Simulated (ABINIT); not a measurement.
# MgO: electron bands

MgO (space group P6₃mc, No. 186), with a = 3.308 Å and c = 4.983 Å. The plot shows bands computed with LDA in ABINIT (a plane-wave cutoff of 1034 eV). Dots are the computed points. Zero is the top of the valence band.

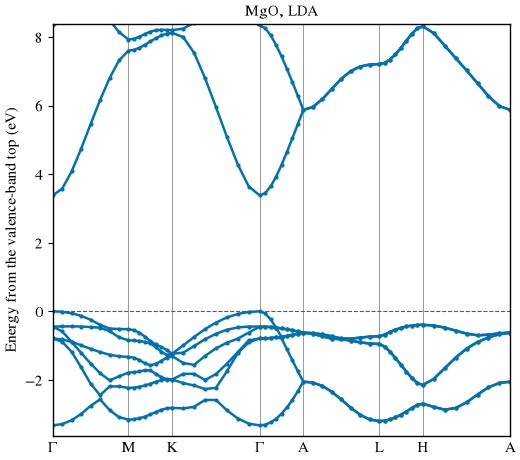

## Questions

1. Where on the path is the highest filled state?
2. Where does the lowest empty state lie?
3. Is the gap on this path direct, and how large is it?

## Answers

1. At Γ.
2. At Γ.
3. Direct, 3.38 eV.

Gaps from LDA tend to fall short of measured ones, often by a third or more. MgO normally takes another structure (Fm3̄m).

Wall times in the study that this comes from, which may hold more runs than are used here (ABINIT, LDA, MgO, 4 atoms, cutoff 38 Ha), all on 4 MPI ranks of Arm Neoverse V1, shared host:

| run | k-mesh | wall time |
| --- | --- | --- |
| SCF | 6×6×4 | 18 s |
| bands | – | 21 s |

Each time is that of one step. Some steps read the files of earlier runs, which need not all be listed here.
